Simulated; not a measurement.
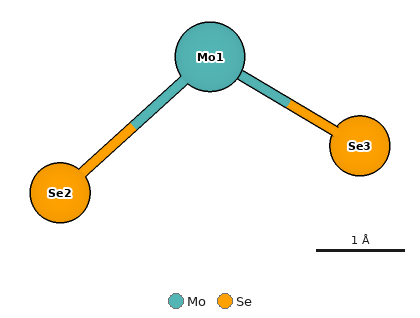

Fig. 1: The structure as given in the input (ball-and-stick view, seen at a tilt; atoms are numbered from 1 in the order of the input). Sticks mark near contacts. Bond lengths as drawn: Mo–Se 2.32 Å.

**MoSe₂: single-point calculation**

System: MoSe₂, multiplicity 5.
Method: UKS B97M-V/def2-TZVP.

The geometry comes from this level: B3LYP-D4/def2-TZVP.

The input:
```yaml
crystal:
  periodic: [false, false, false]
  atoms:
    - {symbol: Mo, position_ang: [-0.142925, -0.716117, 0.592554]}
    - {symbol: Se, position_ang: [1.272046, 1.095722, 0.884789]}
    - {symbol: Se, position_ang: [-1.129132, -0.379595, -1.477343]}
basis:
  gaussian: {orbitals: def2-TZVP, initial_orbitals: start.molden}
magnetization: {spin_polarized: true, initial_magnetization: 4}
hamiltonian: {xc: {name: B97M-V}}
scf: {omitted_lower_state_checks: [starts]}
output: {orbitals: {seedname: orbitals}}
```

Machine: 4 threads of Arm Neoverse V1, 23 GiB of memory available, shared host.

Launched with:
```bash
dft run in.yaml --threads 4 --pin off --events-out ev --progress --plain --max-ram 3916MiB
```

What the program printed:
```
Functional definition: B97M-V
  name "B97M-V"
  cite "Mardirossian & Head-Gordon, J. Chem. Phys. 142, 074111 (2015) doi:10.1063/1.4907719"
  cite "Becke, J. Chem. Phys. 107, 8554 (1997) doi:10.1063/1.475007"
  cite "Vydrov & Van Voorhis, J. Chem. Phys. 133, 244103 (2010) doi:10.1063/1.3521275"
  # Of w^i u^j: cxij and so on, Table III.
  parameter cx00 = 1.000
  parameter cx01 = 1.308
  parameter cx02 = 1.901
  parameter cx10 = 0.416
  parameter cx11 = 3.070
  parameter css00 = 1.000
  parameter css02 = -1.855
  parameter css10 = -5.668
  parameter css32 = -20.497
  parameter css42 = -20.364
  parameter cos00 = 1.000
  parameter cos01 = 1.573
  parameter cos03 = -6.298
  parameter cos10 = 2.535
  parameter cos32 = -6.427
  parameter b = 6.0
  parameter c = 0.01
  gx(w, u) = cx00 + cx01*u + cx02*u^2 + (cx10 + cx11*u)*w
  gss(w, u) = css00 + css02*u^2 + css10*w + (css32*w^3 + css42*w^4)*u^2
  gos(w, u) = cos00 + cos01*u + cos03*u^3 + cos10*w + cos32*w^3*u^2
  exchange = spin_sum(e_x_unif_s*gx(b97_w, b97_u_x))
  correlation = spin_sum(e_c_pw_mod_same_spin*gss(b97_w, b97_u_same))
      + integral(e_c_pw_mod_opposite_spin*gos(b97_w_opposite, b97_u_opposite)) + vv10(b, c)
these checks for a lower state are left out or cut short: starts
1082 factors; their error is unknown
mean field evaluation 1: about -132531.2426 eV, gradient 9.1e0 eV
mean field evaluation 2: about -132531.3700 eV, gradient 1.9e-1 eV
mean field evaluation 4: about -132531.3131 eV, gradient 9.4e-2 eV
mean field evaluation 8: about -132531.3131 eV, gradient 2.3e-5 eV
mean field -132531.31307535 eV, -4870.4359225685 hartree, gradient 7.4e-6 eV, S^2 6.099523; 0 other end points of the search recorded, 0 dependent functions left out
reference -132531.31313561 eV, -4870.4359247833 hartree; 43, 39 occupied and 93, 97 virtual orbitals, 1082 factors
Total energy: -132531.31313561 eV, -4870.4359247833 hartree
Checks for a lower state left out: starts
```

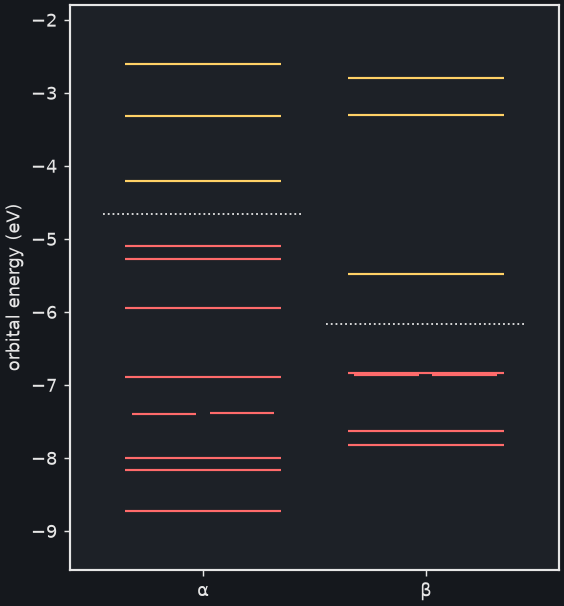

Fig. 2: Orbital energies near the frontier for α and β spins; the dotted line parts filled from empty levels, and levels within 0.02 eV of each other stand side by side. α: highest filled −5.10 eV, lowest empty −4.21 eV, 0.89 eV apart; β: highest filled −6.83 eV, lowest empty −5.49 eV, 1.34 eV apart.

Summary:

| quantity | value |
| --- | --- |
| outcome | converged |
| total energy | −132531.3131 eV |
| ⟨S²⟩ | 6.100 |
| SCF solution under orbital rotations | stable |
| HOMO (either spin) | −5.10 eV |
| LUMO (either spin) | −5.49 eV |
| wall time | 13 s (CPU time 48 s) |
| peak memory | 0.42 GiB |
